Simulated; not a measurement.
# C3H7FGeO: single points with varied inputs, part 2 of 2

Gaussian basis; the settings change from run to run. Earlier steps stand in the parts before.

## Step 7: RPBE/def2-SVPD

Set apart from the defaults: atoms shaken by 0.15 Å, D3(BJ) with three-body dispersion.

Input file in.yaml:

```yaml
crystal:
  periodic: [false, false, false]
  atoms:
    - {symbol: C, position_ang: [-0.789331, -1.120940, 0.869364]}
    - {symbol: C, position_ang: [0.312274, 0.071485, 0.089842]}
    - {symbol: C, position_ang: [0.917942, -0.727321, -1.117121]}
    - {symbol: O, position_ang: [-0.464765, 1.376991, -0.201839]}
    - {symbol: Ge, position_ang: [-0.081904, 2.541503, 0.732101]}
    - {symbol: F, position_ang: [-1.284423, 3.910474, -0.174064]}
    - {symbol: H, position_ang: [-1.573828, -1.127532, 0.104156]}
    - {symbol: H, position_ang: [-0.365391, -1.734826, 1.086059]}
    - {symbol: H, position_ang: [-1.300087, -0.743362, 1.372609]}
    - {symbol: H, position_ang: [0.721180, -0.023991, 0.862274]}
    - {symbol: H, position_ang: [1.810184, -1.538988, -0.738935]}
    - {symbol: H, position_ang: [0.550099, -0.859930, -1.643654]}
    - {symbol: H, position_ang: [1.810045, 0.036560, -1.126422]}
basis:
  gaussian: {orbitals: def2-SVPD}
hamiltonian: {xc: {name: RPBE}, dispersion: d3bjatm}
output: {forces: true}
```

The run is started by

```sh
> dft run in.yaml --threads 4 --pin off --events-out ev --progress --plain --max-ram 11315MiB
```

Output, shortened:

```text
Functional definition: RPBE
  name "RPBE"
  cite "Hammer, Hansen & Nørskov, Phys. Rev. B 59, 7413 (1999) doi:10.1103/PhysRevB.59.7413"
  cite "Perdew, Burke & Ernzerhof, Phys. Rev. Lett. 77, 3865 (1996) doi:10.1103/PhysRevLett.77.3865"
[...]
1734 factors; their error is unknown
[...]
mean field -64472.70463247 eV, -2369.3281940745 hartree, gradient 5.8e-5 eV, S^2 0.000000; 0 other end points of the search recorded, 0 dependent functions left out
[...]
reference -64472.70469274 eV, -2369.3281962892 hartree; 37, 37 occupied and 163, 163 virtual orbitals, 1734 factors
Total energy: -64474.06239268 eV, -2369.3780908420 hartree
Atom 0 at    -0.789331    -1.120940     0.869364 Å, force    -2.703022    15.611666   -24.587091 eV/Å
Atom 1 at     0.312274     0.071485     0.089842 Å, force   -10.748578    -3.150360   -11.219499 eV/Å
[...]
Atom 3 at    -0.464765     1.376991    -0.201839 Å, force    -1.112694   -11.582505    -6.820828 eV/Å
Atom 4 at    -0.081904     2.541503     0.732101 Å, force     1.583250    11.035080     6.335793 eV/Å
Atom 5 at    -1.284423     3.910474    -0.174064 Å, force     1.294774    -1.510828     1.006520 eV/Å
Atom 6 at    -1.573828    -1.127532     0.104156 Å, force     0.309465    -1.562777    -1.047913 eV/Å
Atom 7 at    -0.365391    -1.734826     1.086059 Å, force    15.928131   -23.574016     7.661421 eV/Å
Atom 8 at    -1.300087    -0.743362     1.372609 Å, force   -13.460675    11.334049    16.149587 eV/Å
Atom 9 at     0.721180    -0.023991     0.862274 Å, force     8.345365     0.601874    12.055709 eV/Å
Atom 10 at     1.810184    -1.538988    -0.738935 Å, force    -3.276968     1.236421    -0.636036 eV/Å
Atom 11 at     0.550099    -0.859930    -1.643654 Å, force   -35.875107   -13.003097   -51.970640 eV/Å
Atom 12 at     1.810045     0.036560    -1.126422 Å, force    -1.278104    -0.749226    -2.087701 eV/Å
Dipole moment:     0.652278    -1.023332     0.315392 e Å
```

Run time: 2.8 s. Hardware: 4 threads of Arm Neoverse V2, shared host; peak memory 0.61 GiB.

Largest force 70.411 eV/Å, dipole 6.02 D.

## Step 8: r2SCAN0/cc-pVDZ

Options: atoms shaken by 0.08 Å, density fitting with def2-universal-jkfit, the search for lower states set to light.

Input file in.yaml:

```yaml
crystal:
  periodic: [false, false, false]
  atoms:
    - {symbol: C, position_ang: [-0.779284, -1.004865, 0.528334]}
    - {symbol: C, position_ang: [0.187836, 0.058794, 0.170090]}
    - {symbol: C, position_ang: [1.091617, -0.685874, -0.876601]}
    - {symbol: O, position_ang: [-0.313442, 1.197233, -0.169892]}
    - {symbol: Ge, position_ang: [0.059278, 2.738163, 0.843924]}
    - {symbol: F, position_ang: [-1.092446, 3.650444, -0.274205]}
    - {symbol: H, position_ang: [-1.595765, -1.188540, -0.001103]}
    - {symbol: H, position_ang: [-0.406508, -1.987047, 1.037674]}
    - {symbol: H, position_ang: [-1.329360, -0.635865, 1.555441]}
    - {symbol: H, position_ang: [0.813233, 0.203024, 1.047248]}
    - {symbol: H, position_ang: [1.532273, -1.468548, -0.736090]}
    - {symbol: H, position_ang: [0.281113, -0.916048, -1.878570]}
    - {symbol: H, position_ang: [1.752572, 0.040706, -1.297597]}
basis:
  gaussian: {orbitals: cc-pVDZ, fitting: {mean_field: def2-universal-jkfit}}
hamiltonian: {xc: {name: r2SCAN0}}
scf: {lower_state_search: light}
output: {forces: true}
```

Launched as before.

Output, shortened:

```text
Functional definition: r2SCAN0
  name "r2SCAN0"
  cite "Bursch, Neugebauer, Ehlert & Grimme, J. Chem. Phys. 156, 134105 (2022) doi:10.1063/5.0086040"
  cite "Furness, Kaplan, Ning, Perdew & Sun, J. Phys. Chem. Lett. 11, 8208 (2020) doi:10.1021/acs.jpclett.0c02405"
  cite "Furness, Kaplan, Ning, Perdew & Sun, J. Phys. Chem. Lett. 11, 9248 (2020) doi:10.1021/acs.jpclett.0c03077"
  parent r2scan
[...]
771 factors; integrals over basis functions are off by at most 3.3e-1 eV
[...]
mean field -64499.34680401 eV, -2370.3072758197 hartree, gradient 4.0e-6 eV, S^2 0.000000; 0 other end points of the search recorded, 0 dependent functions left out
[...]
reference -64499.34681283 eV, -2370.3072761441 hartree; 37, 37 occupied and 95, 95 virtual orbitals, 771 factors
Total energy: -64499.34681283 eV, -2370.3072761441 hartree
[...]
Atom 3 at    -0.313442     1.197233    -0.169892 Å, force    -1.608527     5.053394    -1.099238 eV/Å
Atom 4 at     0.059278     2.738163     0.843924 Å, force    -2.038385    -0.402535    -2.672833 eV/Å
Atom 5 at    -1.092446     3.650444    -0.274205 Å, force     1.407071    -0.675483     1.492592 eV/Å
Atom 6 at    -1.595765    -1.188540    -0.001103 Å, force    -3.503806    -0.858708    -3.564609 eV/Å
Atom 7 at    -0.406508    -1.987047     1.037674 Å, force     0.114134     1.585904    -1.679138 eV/Å
Atom 8 at    -1.329360    -0.635865     1.555441 Å, force     0.899424    -0.357853    -2.036188 eV/Å
Atom 9 at     0.813233     0.203024     1.047248 Å, force     0.757697    -0.362690     0.797615 eV/Å
Atom 10 at     1.532273    -1.468548    -0.736090 Å, force     5.035935    -9.690430     2.763665 eV/Å
Atom 11 at     0.281113    -0.916048    -1.878570 Å, force     2.419460     0.592211     2.866992 eV/Å
Atom 12 at     1.752572     0.040706    -1.297597 Å, force     0.898820     0.652693    -0.510742 eV/Å
Dipole moment:     0.445848    -0.116490     0.530410 e Å
```

Run time: 3 s. Hardware: 4 threads of Arm Neoverse V2, shared host; peak memory 0.61 GiB.

Largest force 14.847 eV/Å, dipole 3.37 D.

## Step 9: HSE06/pcseg-2

Options: a grid of angular degree 47, D4 dispersion.

Input file in.yaml:

```yaml
crystal:
  periodic: [false, false, false]
  atoms:
    - {symbol: C, position_ang: [-0.831899, -1.039698, 0.701890]}
    - {symbol: C, position_ang: [0.224299, -0.059813, 0.234668]}
    - {symbol: C, position_ang: [1.004882, -0.576681, -0.956010]}
    - {symbol: O, position_ang: [-0.413562, 1.157102, -0.131778]}
    - {symbol: Ge, position_ang: [-0.039965, 2.684172, 0.687712]}
    - {symbol: F, position_ang: [-1.145550, 3.656992, -0.259880]}
    - {symbol: H, position_ang: [-1.554630, -1.218424, -0.097659]}
    - {symbol: H, position_ang: [-0.378228, -1.993278, 0.982196]}
    - {symbol: H, position_ang: [-1.370452, -0.646108, 1.566338]}
    - {symbol: H, position_ang: [0.928393, 0.119368, 1.064767]}
    - {symbol: H, position_ang: [1.499827, -1.520174, -0.714083]}
    - {symbol: H, position_ang: [0.331463, -0.741975, -1.800254]}
    - {symbol: H, position_ang: [1.765924, 0.143619, -1.263109]}
basis:
  gaussian: {orbitals: pcseg-2, final_grid: {core_spheres: 20, valence_spheres: 16, degree: 47}}
hamiltonian: {xc: {name: HSE06}, dispersion: d4}
```

Launched as before.

Output, shortened:

```text
Functional definition: HSE06
  name "HSE06"
  cite "Heyd, Scuseria & Ernzerhof, J. Chem. Phys. 118, 8207 (2003) doi:10.1063/1.1564060"
  cite "Krukau, Vydrov, Izmaylov & Scuseria, J. Chem. Phys. 125, 224106 (2006) doi:10.1063/1.2404663"
  cite "Heyd & Scuseria, J. Chem. Phys. 120, 7274 (2004) doi:10.1063/1.1668634"
  cite "Ernzerhof & Perdew, J. Chem. Phys. 109, 3313 (1998) doi:10.1063/1.476928"
  cite "Perdew, Burke & Ernzerhof, Phys. Rev. Lett. 77, 3865 (1996) doi:10.1103/PhysRevLett.77.3865"
  parent pbe
[...]
  # The whole range is PBE's own exchange, as in plane waves. The composition of these papers is wPBEh.
[...]
1548 factors; their error is unknown
115 factors; integrals over basis functions are off by at most 3.1e-7 eV
[...]
mean field -64497.18396266 eV, -2370.2277928662 hartree, gradient 7.4e-5 eV, S^2 0.000000; 0 other end points of the search recorded, 0 dependent functions left out
reference -64497.18401968 eV, -2370.2277949616 hartree; 37, 37 occupied and 254, 254 virtual orbitals, 1548 factors
Total energy: -64497.40600858 eV, -2370.2359529034 hartree
```

Wall time 5.5 s (4 threads of Arm Neoverse V2, shared host); peak memory 0.78 GiB.

## Step 10: SPW92/STO-3G

in.yaml, as its differences from that of step 9:

```diff
@@ -17,3 +17,4 @@
 basis:
-  gaussian: {orbitals: pcseg-2, final_grid: {core_spheres: 20, valence_spheres: 16, degree: 47}}
-hamiltonian: {xc: {name: HSE06}, dispersion: d4}
+  gaussian: {orbitals: STO-3G}
+hamiltonian: {xc: {name: SPW92}}
+output: {forces: true}
```

Same command.

Output, shortened:

```text
Functional definition: SPW92
  name "SPW92"
  cite "Dirac, Proc. Camb. Phil. Soc. 26, 376 (1930) doi:10.1017/S0305004100016108"
  cite "Slater, Phys. Rev. 81, 385 (1951) doi:10.1103/PhysRev.81.385"
  cite "Perdew & Wang, Phys. Rev. B 45, 13244 (1992) doi:10.1103/PhysRevB.45.13244"
[...]
642 factors; integrals over basis functions are off by at most 3.7e-5 eV
[...]
mean field -63594.57732904 eV, -2337.0576108895 hartree, gradient 3.6e-5 eV, S^2 0.000000; 0 other end points of the search recorded, 0 dependent functions left out
[...]
reference -63594.57735392 eV, -2337.0576118040 hartree; 37, 37 occupied and 13, 13 virtual orbitals, 642 factors
Total energy: -63594.57735392 eV, -2337.0576118040 hartree
Atom 0 at    -0.831899    -1.039698     0.701890 Å, force    -0.587337    -0.618553     0.145891 eV/Å
[...]
Atom 3 at    -0.413562     1.157102    -0.131778 Å, force    -0.771570     3.917765     0.212997 eV/Å
Atom 4 at    -0.039965     2.684172     0.687712 Å, force    -1.655082    -0.922859    -2.058824 eV/Å
Atom 5 at    -1.145550     3.656992    -0.259880 Å, force     1.540326    -1.914467     1.170365 eV/Å
Atom 6 at    -1.554630    -1.218424    -0.097659 Å, force    -0.235928    -0.093697    -0.274072 eV/Å
Atom 7 at    -0.378228    -1.993278     0.982196 Å, force     0.170572    -0.306399     0.074025 eV/Å
Atom 8 at    -1.370452    -0.646108     1.566338 Å, force    -0.157020     0.166379     0.320214 eV/Å
Atom 9 at     0.928393     0.119368     1.064767 Å, force     0.471869    -0.082014     0.498035 eV/Å
Atom 10 at     1.499827    -1.520174    -0.714083 Å, force     0.142233    -0.314673     0.098687 eV/Å
Atom 11 at     0.331463    -0.741975    -1.800254 Å, force    -0.223308    -0.090414    -0.285616 eV/Å
Atom 12 at     1.765924     0.143619    -1.263109 Å, force     0.271962     0.274678    -0.066580 eV/Å
Dipole moment:     0.062114    -0.308585    -0.016112 e Å
```

Run time: 0.6 s. Hardware: 4 threads of Arm Neoverse V2, shared host; peak memory 0.61 GiB.

Largest force 3.999 eV/Å, dipole 1.51 D.

## Step 11: All runs side by side

```csv
level,charge,multiplicity,geometry,functions,energy (eV),time
PBE0/def2-SVPD,0,3,relaxed,200,-64477.440,8.5 s
wB97M-V/def2-SVP,0,1,shaken,137,-64486.667,48 s
BHLYP/aug-pcseg-2,0,1,"shaken, point charge",450,-64508.049,1.7 min
BLYP/def2-TZVPP,0,1,"relaxed, point charge",301,-64512.573,2.6 s
PBE-QIDH/def2-mTZVPP,0,1,shaken,176,-64463.508,32 s
RPBE/def2-SVPD,0,1,shaken,200,-64474.062,2.8 s
r2SCAN0/cc-pVDZ,0,1,shaken,132,-64499.347,3 s
HSE06/pcseg-2,0,1,relaxed,291,-64497.406,5.5 s
SPW92/STO-3G,0,1,relaxed,50,-63594.577,0.6 s
```

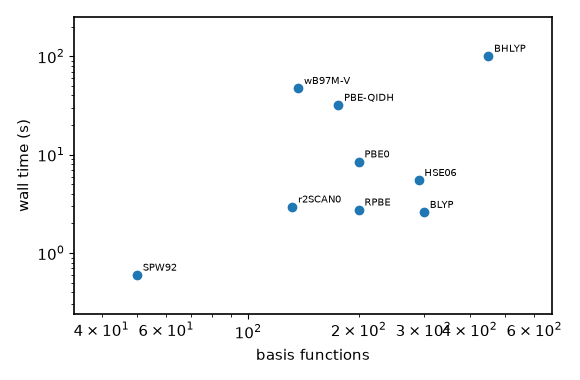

Wall time against the number of basis functions (shared host).

## Step 12: Results

What follows sums up all 2 parts.

| quantity | value |
| --- | --- |
| runs | 9 |
| quickest | SPW92/STO-3G, 0.6 s |
| slowest | BHLYP/aug-pcseg-2, 1.7 min |
| spread of total energies, same state and geometry | 902.8 eV |

**Reading.** Run time spans a factor of 168, from SPW92/STO-3G to BHLYP/aug-pcseg-2. The jobs differ in tasks and options as well as level. The totals spread over 903 eV; they can't be compared across methods or bases. At the PBE0-D4/def2-TZVP geometry and in the same state, the sound runs without point charges leave forces up to 4.00 eV/Å (SPW92/STO-3G), against 70.4 eV/Å where the atoms were moved.
